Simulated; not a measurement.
# The substitutional impurity Hf_Mg in MgO (Fm-3m) at charge −1, part 2 of 2

One charge state (−1) of a substitutional impurity in MgO (Fm-3m), run in a cell of 54 host atoms with 1 Mg taken out and 1 Hf put in.

Plane-wave PAW DFT, r2SCAN; relaxation and single points of a defect supercell at fixed charge in a uniform background.

So far: Set-up; Relaxation, r2SCAN.

## 2. Relaxation, r2SCAN (continued)

Level of this step: plane-wave PAW DFT, r2SCAN; relaxation of all atoms of a defect supercell at fixed charge in a uniform background; PAW set soft_1.

Step by step:

```
step  energy less that of the first step (eV)  largest force component (eV/Å)
   1                                   0.0000                          2.0691
   2                                  -1.1013                          0.9366
   3                                  -1.2414                          0.7981
   4                                  -1.5146                          0.1617
   5                                  -1.5324                          0.0689
   6                                  -1.5364                          0.0392
   7                                  -1.5369                          0.0262
   8                                  -1.5373                          0.0155
```

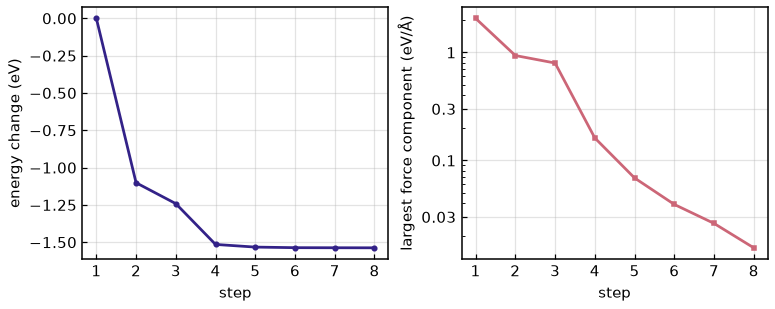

Energy and largest force along the relaxation.

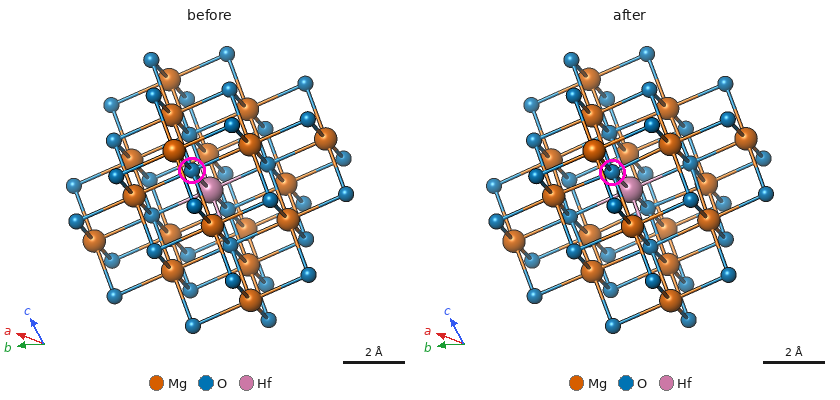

Before and after: the atoms that start within 5 Å of the centre. O34, which moves most, is ringed if it is among them.

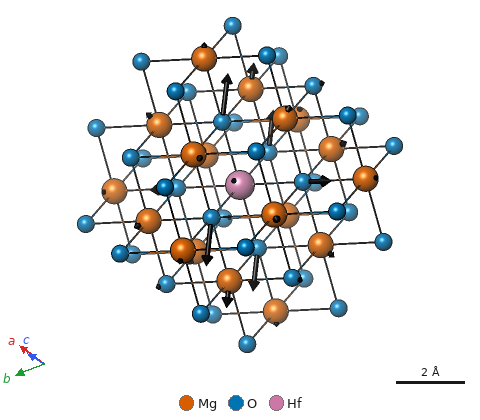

Displacements in the relaxation from the typed sites near the centre, exaggerated, the mean shift taken out; the longest in the cell stands for 0.16 Å.

The atoms that moved most (Å, from the sites as typed, ahead of the random displacement, the mean shift of all atoms taken out):

```
atom      dx      dy      dz  length
 O34   0.113  -0.111  -0.002   0.158
 O46  -0.110   0.113  -0.003   0.157
 O44  -0.100   0.093   0.003   0.137
 O32   0.093  -0.099   0.003   0.136
 O28  -0.002  -0.002  -0.091   0.091
 O50  -0.004  -0.004   0.090   0.090
Mg21   0.044  -0.046   0.001   0.064
 Mg9  -0.046   0.043   0.000   0.063
```

The largest force component ends at 0.0155 eV/Å, within the tolerance of 0.02 eV/Å. The energy fell by 1.54 eV, counted from the randomly displaced start.

Neighbours of Hf51 at the end:

```csv
atom,distance (Å)
O50,2.194
O28,2.194
O46,2.210
O34,2.211
O32,2.215
O44,2.215
Mg53,2.939
Mg49,2.974
Mg39,2.995
Mg15,2.995
Mg35,2.995
Mg47,2.996
Mg45,3.010
Mg33,3.010
Mg13,3.011
Mg37,3.011
```

## 3. Levels and charges at this geometry

Defect states can disperse in a cell of this size, so the energy is taken again at a 2×2×2 shifted mesh, on the relaxed structure. This run also reports how far each state near the gap is spread, and the spin density at the nuclei.

The sampling is now a 2×2×2 shifted mesh.

Input file qm1_M1.point/input.yaml:

```yaml
crystal:
  checkpoint: "../qm1_M1.relax.run"
  host: checkpoint
total_charge: -1
basis:
  ecutwfc: 500
  xc_grid: 2
hamiltonian:
  xc: r2scan
  pseudopotentials: { kind: paw, paw: { folder: soft_1 } }
kpoints:
  mp_grid: { grid: [2, 2, 2], shift: [0.5, 0.5, 0.5] }
magnetization:
  spin_polarized: true
  initial_magnetization: 1
  spin_locking: { lock_magnetization: hard }
scf:
  occupations: { method: fermi_dirac, width: 0.01 }
  max_iter: 100
output:
  forces: true
  eigenvalues: true
  charged_corrections:
    epsilon: 3.24
    static_epsilon: 10.37
    defect_position: [0.666667, 0.666667, 0.333333]
  eigenstates: { localisation: true }
  populations: true
  efg: {}
  band_densities: [{ bands: [v1, v1] }, { bands: [c1, c1] }]
  write_density: true
  write_potential: true
  volumetric_format: npy
  elf: true
checkpoint:
  read: "../qm1_M1.relax.run"
  write: "../qm1_M1.point.run"
  compress: false
  write_wavefunctions: false
  write_every: 100000
```

On the command line:

```
> dft run input.yaml --threads 4 --pin off --max-ram 7536MiB --backend cpu --events-out ev --progress --plain --runs-dir out
```

Numbers of over 12 decimals in the logs are rounded to 6 here.

The program printed:

```text
[...]
crystal.checkpoint: the structure is that of <dir>, a `relax` run, at its step 8: its result, under r2scan at a charge of -1 e; 54 atoms read, 0 with a starting moment; crystal.structure_sha256 for this input is
Hf: output.efg is read without spin–orbit coupling, which moves field gradients at and beside such atoms by some per cent and up to a factor of two; PAW files take it under magnetization.noncollinear and magnetization.spin_orbit
[...]
Crystal: 54 atoms, lattice volume = 502.776 Å³
Basis set: ecut = 500 eV, 12675 PW (Γ), exchange–correlation on 144×144×144 points (8 copies of the dense FFT grid, shifted against one another)
Bands: 279, of which v1, the nominal top of the filled ones, is band 225 counted from 1 (224 counted from 0)
Symmetry: 1 space group operations
[...]
k-points: 4 of 8 (time reversal used)
[...]
Stability of the state it starts from, as read at its close in the collinear treatment: not read, because the mixer in use, unlike msr1, does not test its closes by its own steps (another_mixer); its run was given moments
Starting moments: Σ|m| = 1 μB on 54 of 54 sites; this step starts from the density that it was given
[...]
SCF iter  13: F=-81242.356842 eV  HF=-81242.356842 eV  |F-HF|=7.74e-9  |Δ(HF+E_count)|=   2.79e-8  Δρ=1.17e-6 (↑1.17e-6 ↓1.16e-6)  dr2=1.24e-8  dr2_τ=3.60e-10  dr2_m=2.60e-10  M=1.000 μB ∫|m|=1.990 μB  ethr=1.26e-11  ⟨swp⟩=7.0  Hψ=11531  notcnv=0
SCF 1 converged in 13 iterations: F = -81242.356842 eV  dr2 = 1.24e-8
[...]
SCF iter   4: F=—  HF=-81242.356842 eV  |F-HF|=—  |Δ(HF+E_count)|=   1.31e-3  Δρ=6.03e-6 (↑6.03e-6 ↓4.70e-6)  dr2=4.50e-7  dr2_τ=1.05e-8  dr2_m=2.86e-8  M=1.000 μB ∫|m|=1.990 μB  ethr=2.23e-7  ⟨swp⟩=1.0  Hψ=4877  notcnv=0
this state was not tested for a lower state beside it, because the mixer in use, unlike msr1, does not test its closes by its own steps (another_mixer; see scf.mixing.algorithm and scf.lower_state_search)
SCF converged after 13 iterations
Magnetization: 1.0000 μB (225.0000 up, 224.0000 down)
Absolute magnetization: 2.0161 μB (∫|ρ↑−ρ↓|, with the PAW one-centre terms)
[...]
Per-site moments (μB) at R_I (Å): [(-0.000396168, 0.836243), (0.0036674, 0.850821), (-0.000435695, 0.865741), [... 51 left out ...]
Free energy (F): -81242.356842 eV
[...]
Internal energy: -81242.356100 eV  (E = F + TS)
E sigma→0 (E₀):  -81242.356471 eV
Entropy (-TS):   -0.000742 eV (-0.014 meV/atom)
Fermi energy:    14.913007 (↑ 14.615496, ↓ 15.103806) eV
[...]
--- Forces (eV/Å), atoms counted from 1 ---
  atom   1  Mg    -0.00399527     0.00207757    -0.35279234
  atom   2  O     -0.01745937    -0.02079871     0.00061189
  [... 25 atoms left out ...]
  atom  28  O     -0.01607928    -0.01216129    -1.47579457
  [... 3 atoms left out ...]
  atom  32  O     -0.11686814    -0.88134529    -0.01322252
  [... 1 atom left out ...]
  atom  34  O      0.90463908     0.07546508     0.00611532
  [... 2 atoms left out ...]
  atom  37  Mg     0.08322673     0.44757577    -0.34594274
  [... 6 atoms left out ...]
  atom  44  O     -0.87606794    -0.11767554    -0.01451940
  [... 1 atom left out ...]
  atom  46  O      0.07321045     0.91725641     0.01141579
  [... 2 atoms left out ...]
  atom  49  Mg     0.21290306     0.20958688     0.00102180
  atom  50  O     -0.02919481    -0.03246756     1.47487362
  atom  51  Hf     0.04771198     0.03609549     0.00271198
  [... 1 atom left out ...]
  atom  53  Mg    -0.21723099    -0.22027987     0.00075050
  [... 1 atom left out ...]
  max |Σ_I F_I| component: 3.04e-2 eV/Å
--- PAW observables at the nuclei: V_zz in 10²¹ V/m², potentials from the cell's mean, atoms counted from 1 ---
  [... 54 lines on atoms farther from the defect left out ...]
  atom  28  O  V_zz =    +0.589308   η = 0.4103   by run symmetry: allowed
            electrostatic potential = -625.228137 V   contact ρ = 2153.951194 e/Å³   contact ρ_s (e/Å³): all electrons +0.293390, valence +0.313536
  [... 6 lines on atoms farther from the defect left out ...]
  atom  32  O  V_zz =    +0.569144   η = 0.8950   by run symmetry: allowed
[...]
atom  34  O  V_zz =    -0.642003   η = 0.9560   by run symmetry: allowed
[...]
atom  37  Mg V_zz =    -0.186388   η = 0.1734   by run symmetry: allowed
[...]
atom  44  O  V_zz =    +0.574610   η = 0.8762   by run symmetry: allowed
[...]
atom  46  O  V_zz =    -0.650413   η = 0.9305   by run symmetry: allowed
[...]
atom  49  Mg V_zz =    -0.545408   η = 0.4137   by run symmetry: allowed
[...]
atom  50  O  V_zz =    +0.593933   η = 0.3765   by run symmetry: allowed
[...]
atom  51  Hf V_zz =    -8.585895   η = 0.0458   by run symmetry: allowed
[...]
atom  53  Mg V_zz =    -0.543961   η = 0.8249   by run symmetry: allowed
[...]
--- Charged-cell corrections in eV (Makov–Payne, q = -1.000 e, ε = 3.240 of the electrons, 10.370 with the ions) ---
[...]
E_corr1          = +0.807157  (monopole, q²α_M/2εL)
  F Makov-Payne    = n/a  (the rows are of the electrons' constant alone; dft place-levels tells what screens the charge)
[...]
--- Band table (eV; the first three rows and the last of 8) ---
[...]
[... further k-points left out ...]
--- Löwdin populations: 54 sites ---
  site symbol       q [e]    m [muB]
     0     Mg      8.4454    -0.0023
     1      O      7.4356     0.0021
  [... 25 atoms left out ...]
    27      O      7.2663     0.0150
  [... 3 atoms left out ...]
    31      O      7.2731     0.0251
  [... 1 atom left out ...]
    33      O      7.2714     0.0295
  [... 2 atoms left out ...]
    36     Mg      8.4387    -0.0005
  [... 6 atoms left out ...]
    43      O      7.2734     0.0251
  [... 1 atom left out ...]
    45      O      7.2710     0.0295
  [... 2 atoms left out ...]
    48     Mg      8.4394    -0.0008
    49      O      7.2662     0.0150
    50     Hf     26.0009     0.8054
  [... 1 atom left out ...]
    52     Mg      8.4434     0.0044
  [... 1 atom left out ...]
  spilling = 0.008423 (of n_electrons = 449.000000)
--- Band densities, each state counted as filled ---
  window                                       electrons  max residual (eV)  cut levels
  bands: [v1, v1]                    1.000000 + 1.000000             5.3e-5           0
  bands: [c1, c1]                    1.000000 + 1.000000             1.5e-4           0
```

It took 9.2 min on 4 threads of Intel Xeon Platinum 8175M at 2.50GHz (Skylake/Cascade Lake), shared host; peak memory 5.1 GiB; 35 min of CPU time.

Reading the cycles: dr2 is the Hartree energy of the density residual (eV), the measure of convergence; HF is the Harris–Foulkes estimate of the energy, which meets the free energy F at convergence.

Under r2SCAN at a 2×2×2 shifted mesh the largest force component on this structure is 1.48 eV/Å, so it isn't at rest in these settings.

From eigenstates.tsv, first k-point; energies on the run's zero. The participation number counts the atoms that a state is spread over, of 54; bands count from 0.

```
spin  band  energy (eV)  occupation  participation  largest share on  share
down   219        7.817        1.00           30.1               O28   0.05
down   220        7.819        1.00           29.6               O40   0.04
down   221        8.168        1.00           24.6               O50   0.08
down   222        8.179        1.00           24.0               O34   0.07
down   223       14.300        1.00           53.6              Mg53   0.02
down   224       15.030        1.00            3.4              Hf51   0.53
down   225       15.847        0.00            4.0              Hf51   0.48
down   226       16.153        0.00            6.9              Hf51   0.36
down   227       16.274        0.00           31.1              Hf51   0.13
down   228       16.854        0.00           47.8                O6   0.06
down   229       16.998        0.00           49.8               O30   0.04
  up   219        7.796        1.00           30.4               O26   0.05
  up   220        7.818        1.00           27.1               O28   0.07
  up   221        8.147        1.00           25.4               O50   0.07
  up   222        8.170        1.00           24.9                O4   0.06
  up   223       14.012        1.00           21.0              Hf51   0.17
  up   224       14.425        1.00            3.5              Hf51   0.51
  up   225       14.722        0.00            8.7              Hf51   0.32
  up   226       15.907        0.00            3.8              Hf51   0.49
  up   227       16.227        0.00           51.0              Hf51   0.03
  up   228       16.756        0.00           44.1              Hf51   0.04
  up   229       16.896        0.00           47.4              Hf51   0.05
```

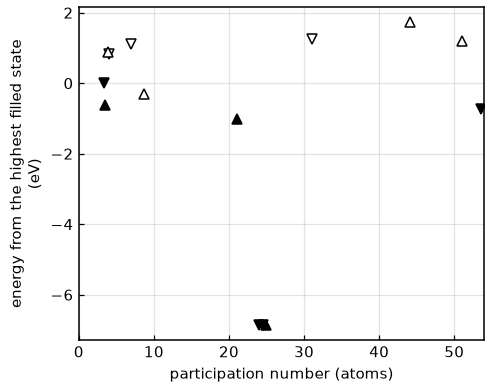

States next to the filling edge at the first k-point: energy against spread. Filled marks are occupied, open marks empty; triangles up and down are the spins.

Valence electrons by atom (Löwdin), nearest atoms first, with the excess over far atoms of the same element, which can also hold differences between inequivalent host sites (the log counts sites from 0):

```
atom  distance from the centre (Å)  electrons  excess
Hf51                          0.02     26.001       -
 O50                          2.19      7.266  -0.167
 O32                          2.20      7.273  -0.160
 O28                          2.20      7.266  -0.167
 O44                          2.21      7.273  -0.160
 O34                          2.22      7.271  -0.162
 O46                          2.23      7.271  -0.162
Mg49                          2.96      8.439  -0.008
```

The largest moments in the atoms' spheres: Hf51 0.24, O34 0.03, O46 0.03, O44 0.03, O32 0.03, O50 0.02 μB.

Isotropic hyperfine couplings from the contact spin densities (Fermi contact term with core polarisation, no dipolar part), the largest:

| atom | isotope | distance from the centre (Å) | contact spin density (e/Å³) | A (MHz) |
| --- | --- | --- | --- | --- |
| Hf51 | 177Hf | 0.02 | 7.61 | 204.7 |
| O34 | 17O | 2.22 | 0.440 | -39.6 |
| O46 | 17O | 2.23 | 0.439 | -39.5 |
| O44 | 17O | 2.21 | 0.343 | -30.8 |
| O32 | 17O | 2.20 | 0.342 | -30.7 |
| O28 | 17O | 2.20 | 0.293 | -26.4 |
| O50 | 17O | 2.19 | 0.292 | -26.2 |
| O48 | 17O | 4.70 | -0.183 | 16.5 |
| O36 | 17O | 4.70 | -0.183 | 16.5 |
| O52 | 17O | 3.64 | 0.174 | -15.6 |

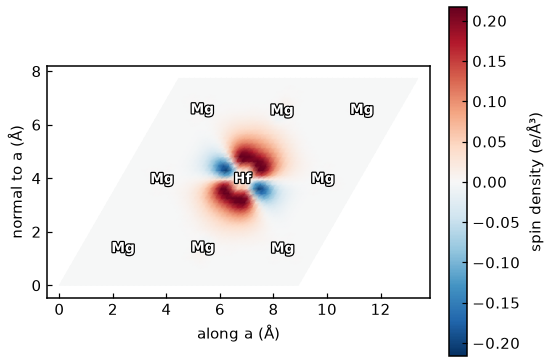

Spin density in the ac plane at fractional y = 0.667, through the centre, with atoms of Mg and Hf within 0.45 Å of it.

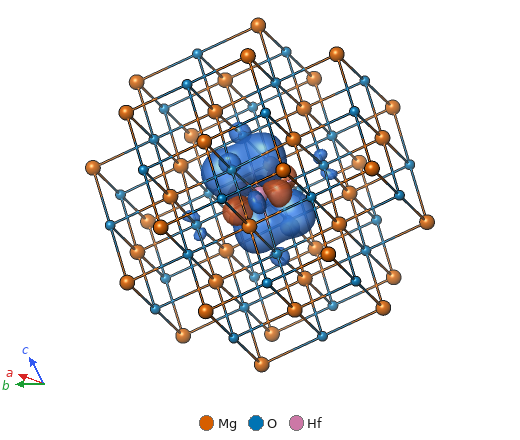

Surfaces of spin density = ±0.057 e/Å³, which hold about 50 % of the integral of its size. The two colours are the two signs. Atoms within 5.5 Å of the centre are drawn.

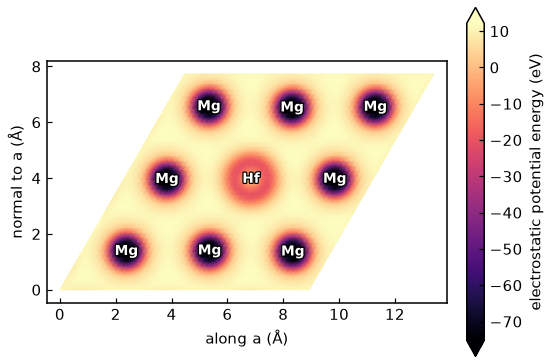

Electrostatic potential energy in the ac plane at fractional y = 0.667, through the centre, with atoms of Mg and Hf within 0.45 Å of it. With pseudopotentials it is smooth inside the atoms' cores, unlike the true potential.

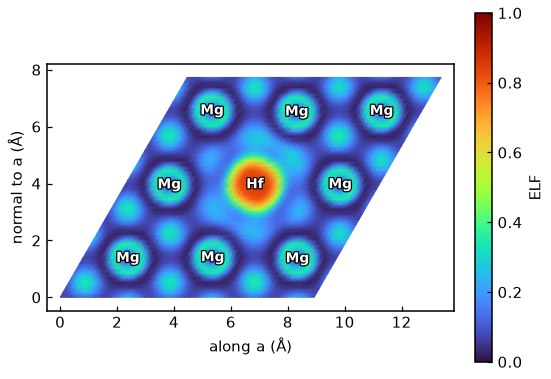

ELF in the ac plane at fractional y = 0.667, through the centre, with atoms of Mg and Hf within 0.45 Å of it. It is the smooth field of the valence electrons, not physical close to the nuclei.

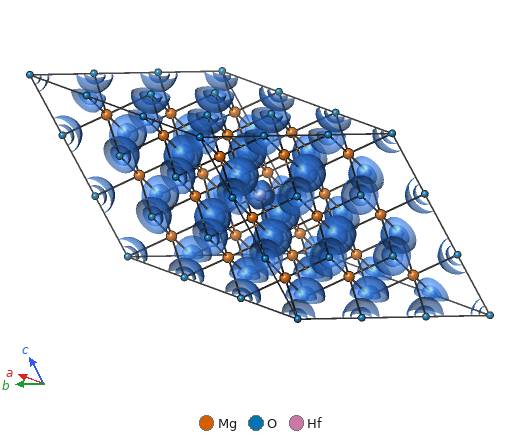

Surface of ELF = 0.77. Bonds to atoms that aren't drawn are left out.

From the caveats of place-levels on the r2SCAN run of this state at a 2×2×2 shifted mesh, each cut to its opening words:

- charge −1 (1 μB): a band-filling correction moves a carrier to the host's band edge, which changes its energy by -1.273 eV
- charge −1 (1 μB): its alignment with the host at atomic sites is doubtful: the cell is too small to show whether the defect's potential has decayed: take a larger one
- charge −1 (1 μB): the host's ions (past the first shell or, of a walk that freed a part, those that it held) aren't shown at rest: they stand up to 0.064 Å off their sites, 0.68 [...]
- charge −1 (1 μB): its moments are held at its close (magnetization.spin_locking), by a field of 0.191 eV a Bohr magneton, and its energy and levels are of the state that this [...]
- charge −1 (1 μB): flagged: look outside group
- charge −1 (1 μB): flagged: stability check not made

## 4. Results

| Item | Value |
| --- | --- |
| charge | −1 |
| total moment | 1.00 μB, locked in the input |
| energy gained in the first finished relaxation of this state as set up | 1.54 eV, from the randomly displaced start |
| largest displacement from the ideal sites | 0.16 Å |
| neighbours of Hf51 | O 2.19, O 2.19, O 2.21, O 2.21, O 2.21, O 2.22 Å |
| move of Hf51 off its site | 0.01 Å |
| states at the filling edge | highest filled above lowest empty |

What this shows: At charge −1 the cell relaxes by 1.54 eV from its start (a figure that depends in part on that start) in its first finished relaxation; after the last one (r2SCAN) atoms stand up to 0.16 Å from the ideal sites. place-levels (r2SCAN) holds charge −1 at 1 μB, and puts (0/−1) at 5.68 eV (with band filling) above the valence top, with a gap of 5.68 eV. The energy fell by 1.537 eV from the randomly displaced start; against the sites as typed, O34 ends farthest off, by 0.16 Å, once the mean shift is taken out. Against a neutral run at the same places, place-levels reads the difference in charge as narrow (1.25 Å where it is widest against the cell, wide from 1.26 Å); the carrier so read can be that of either run. Under r2SCAN at a 2×2×2 shifted mesh, the highest filled level lies above the lowest empty one, over k-points or spin channels, under a smearing of 0.01 eV. Under r2SCAN at a 2×2×2 shifted mesh, the place-levels run that reads this state adds a band-filling term of -1.27 eV, which it does where it finds carriers beyond a band edge of the host. Keep in mind: the images are only 8.9 Å apart; r2SCAN makes the gap too small and tends to spread out bound carriers; spin–orbit coupling, which can matter with heavy atoms, is left out; force components of up to 1.48 eV/Å remain in a run at the final settings.

[Logs are printed without paths, hosts, clocks, repeated set-up lines and the standing remarks that a program may print on its own settings, such as how far it seeks lower states.]

[Hosts, paths, dates, database ids (printed as entryN), source tags and the programs' standing remarks are cut or masked in the printed files.]

[A defect's name tells the site on which it was built; relaxed atoms can leave that site.]

[For some hosts the program warned that the k-mesh of the response run may be too coarse for force constants and the static dielectric constant; such warnings are not shown here.]
